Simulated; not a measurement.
# Relaxation around Cs on the Ca site in CaF₂

Cs on the Ca site in CaF₂, a crystal with space group Fm3̄m: charge state −1, in a supercell of 81 atoms. The atoms were relaxed with PBEsol.

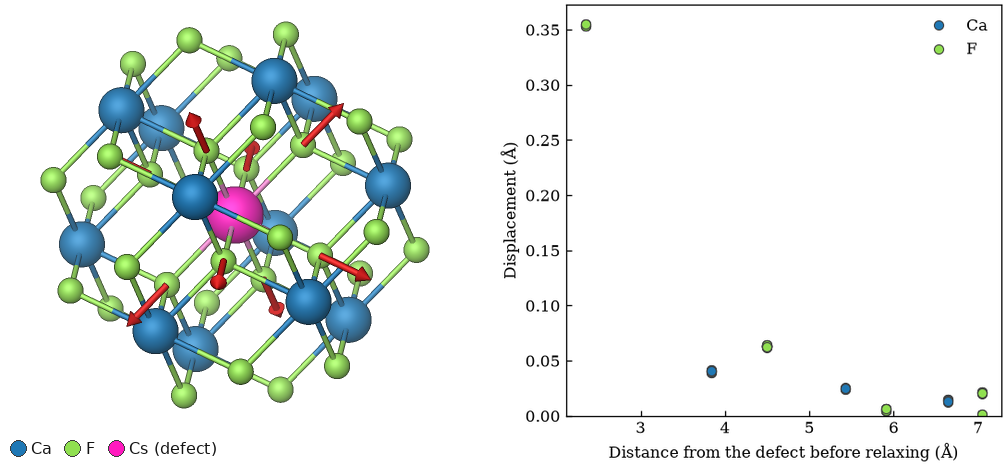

Left: the surroundings of the defect before relaxing, with arrows 4 times as long as the displacements. Right: how far each other atom moves.

The nearest neighbours of the Cs atom are eight F. Their distance from it grows from 2.35 to 2.70 Å on average. The largest displacement of another atom is 0.36 Å; beyond 5.7 Å, half the shortest distance between a defect and its periodic image, no atom moves by more than 0.03 Å.

Cost of the run (relaxation of atoms, PBEsol, CsCa26F54, 81 atoms, charge -1, k-mesh 1×1×1, cutoff 420 eV): 99 s of wall time on 4 threads of Arm Neoverse V2, shared host.
